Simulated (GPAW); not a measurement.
# Cost against accuracy in the optics of AlAs, part 2 of 2

How far do the settings move the optical read-outs of AlAs?

GPAW 26.7.0; DFT, LDA, plane-wave PAW (GPAW data sets), scalar-relativistic, RPA, optical limit.

So far. Step 6 (Scissors of 1.2 eV): ε∞ goes from 9.24 to 7.50 and the main peak goes from 4.17 to 5.37 eV, at about the same cost with the bands' step included (this step alone took 11 s, against 11 s). Step 6 (Scissors of 1.2 eV): The Im ε (base run) has its highest peak at 4.16 eV. 

**7. Scissors of 1.6 eV (continued)**

The runs together. The Im ε by photon energy; read off at these points:

```csv
photon energy (eV),base run,scissors of 1.6 eV
0.0,0,0
1.0,0.186,0.0559
2.0,1.09,0.142
3.0,8.34,0.394
4.0,19.2,2.12
4.2,23.4,4.07
5.0,13.6,11.0
5.8,6.56,23.4
6.0,5.82,17.5
7.0,4.78,11.9
8.0,2.82,5.88
9.0,2.14,3.52
10.0,1.68,2.09
11.0,0.989,1.53
12.0,0.626,1.11
13.0,0.420,0.717
```

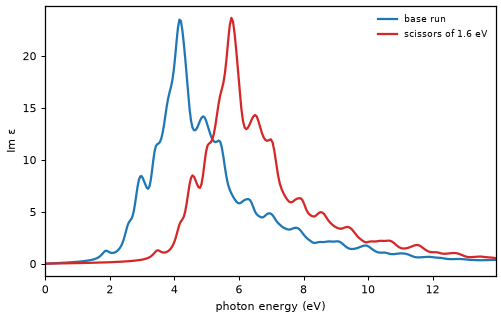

Im ε against photon energy.

ε∞ goes from 9.24 to 7.09 and the main peak goes from 4.17 to 5.77 eV, at about the same cost with the bands' step included (this step alone took 11 s, against 11 s).

The Im ε (base run) has its highest peak at 4.16 eV. 

**8. Scissors of 2 eV**

Contents of df.py:

```python
from gpaw.response.df import DielectricFunction

df = DielectricFunction('full.gpw', frequencies={'type': 'nonlinear', 'domega0': 0.03, 'omega2': 8},
                        ecut=50,
                        eta=0.15,
                        nbands=39,
                        eshift=2.0,
                        txt='df.txt')
for direction in ['x']:
    df.get_dielectric_function(xc='RPA', direction=direction, filename=f'df_{direction}.csv')
```

Command:

```
> OMP_NUM_THREADS=1 python df.py
```

Numbers of over 12 decimals in the logs are rounded to 6 here.

Output:

```text
Using integrator: PointIntegrator
NonLinearFrequencyDescriptor(from 0.000 to 55.685 eV, 479 points)
Nonperiodic BCs:  [False False False]
Using integrator: PointIntegrator
NonLinearFrequencyDescriptor(from 0.000 to 55.685 eV, 479 points)
Nonperiodic BCs:  [False False False]

Calculating chi0 body with:
    Ground state adapter containing:
    Number of spins: 1
    Number of kpoints: 1331
    Number of irreducible kpoints: 56
    Number of completely occupied states: 4
    Number of partially occupied states: 4

    Linear response parametrization:
    q_c: [0.0, 0.0, 0.0]
[...]
Calculating chi0 optical extensions with:
    Ground state adapter containing:
    Number of spins: 1
    Number of kpoints: 1331
    Number of irreducible kpoints: 56
    Number of completely occupied states: 4
    Number of partially occupied states: 4

    Linear response parametrization:
    Number of frequency points: 479
    Planewave cutoff: 50.0
    Number of bands: 39
    Number of planewaves: 27
    Broadening (eta): 0.15
Integrating chi0 head and wings.

Symmetries of q_c:
    Direct symmetries (Uq -> q): 24
    Indirect symmetries (TUq -> q): 24
In total 48 allowed symmetries.

56 groups of equivalent kpoints. 95.792637% reduction.

Integral kind: spectral function wings
```

Wall time 11 s (1 thread of Arm Neoverse N1, shared host); peak memory 0.21 GiB.

Read-outs, printed or worked out from the files:

| Property | Result |
| --- | --- |
| electronic dielectric constant ε∞, mean over x, y and z (by symmetry where fewer were run) | 6.722 |
| main peak of Im epsilon, first axis | 6.174 eV |

The runs together. The Im ε by photon energy; read off at these points:

```
photon energy (eV)  base run  scissors of 2 eV
               0.0         0                 0
               1.0     0.186            0.0449
               2.0      1.09             0.109
               3.0      8.34             0.250
               4.0      19.2              1.13
               4.2      23.4              1.21
               5.0      13.6              8.38
               6.0      5.82              19.3
               6.2      6.16              23.4
               7.0      4.78              13.7
               8.0      2.82              5.93
               9.0      2.14              4.89
              10.0      1.68              2.92
              11.0     0.989              2.22
              12.0     0.626              1.74
              13.0     0.420              1.03
```

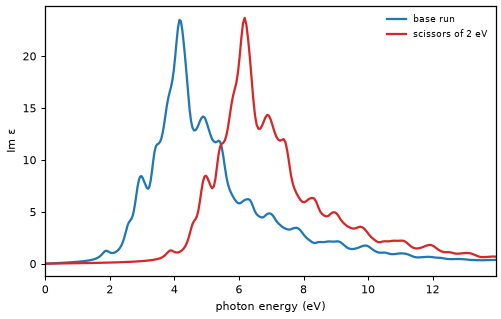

Im ε against photon energy.

ε∞ goes from 9.24 to 6.72 and the main peak goes from 4.17 to 6.17 eV, at about the same cost with the bands' step included (this step alone took 11 s, against 11 s).

The Im ε (base run) has its highest peak at 4.16 eV. 

**9. Cost and result**

Times include the step that made the bands; memory is that of the last step alone.

Times are for 1 thread of Arm Neoverse N1, shared host. The series side by side:

```
no.                       run  electronic dielectric constant ε∞, mean over x, y and z (by symmetry where fewer were run)  main peak of Im epsilon, first axis (eV)     time  memory (GiB)
  1  dielectric function, RPA                                                                                       9.238                                     4.172  2.5 min          0.21
  2        scissors of 0.4 eV                                                                                       8.554                                     4.572  2.5 min          0.21
  3        scissors of 0.8 eV                                                                                       7.985                                     4.973  2.5 min          0.21
  4        scissors of 1.2 eV                                                                                       7.501                                     5.373  2.5 min          0.21
  5        scissors of 1.6 eV                                                                                       7.087                                     5.773  2.5 min          0.21
  6          scissors of 2 eV                                                                                       6.722                                     6.174  2.5 min          0.21
```

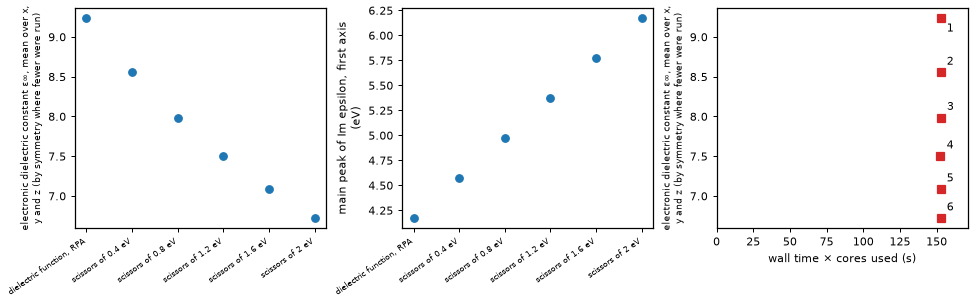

The series as plots; the last panel sets the first result against cost, with the runs numbered as in the table.

**10. Outcome**

```
electronic dielectric constant ε∞, mean over x, y and z (by symmetry where fewer were run) (RPA) : 9.24
main peak of Im epsilon, first axis                                                              : 4.17 eV
```

In words: ε∞ moves most in “scissors of 2 eV” (-27 %), “scissors of 1.6 eV” (-23 %) and “scissors of 1.2 eV” (-19 %). On the mesh the gap is 1.39 eV and the least direct gap 1.87 eV, so on this mesh the band edges lie at different points. Across the runs of step 9 the electronic dielectric constant ε∞, mean over x, y and z (by symmetry where fewer were run) runs from 6.72 (scissors of 2 eV) to 9.24 (dielectric function, RPA). Excitons and phonon-assisted transitions are missing; LDA gaps are as a rule too small, which pulls the onset down and ε∞ up. The sum runs over mesh points, so small or evenly spaced maxima can still be ripples of the mesh.

[Machine, clock and banner lines and Python warnings are left out of the logs.]

[Logs are printed without paths, hosts, clocks, repeated set-up lines and the standing remarks that a program may print on its own settings, such as how far it seeks lower states.]

[Hosts, paths, dates, database ids (printed as entryN), source tags and the programs' standing remarks are cut or masked in the printed files.]
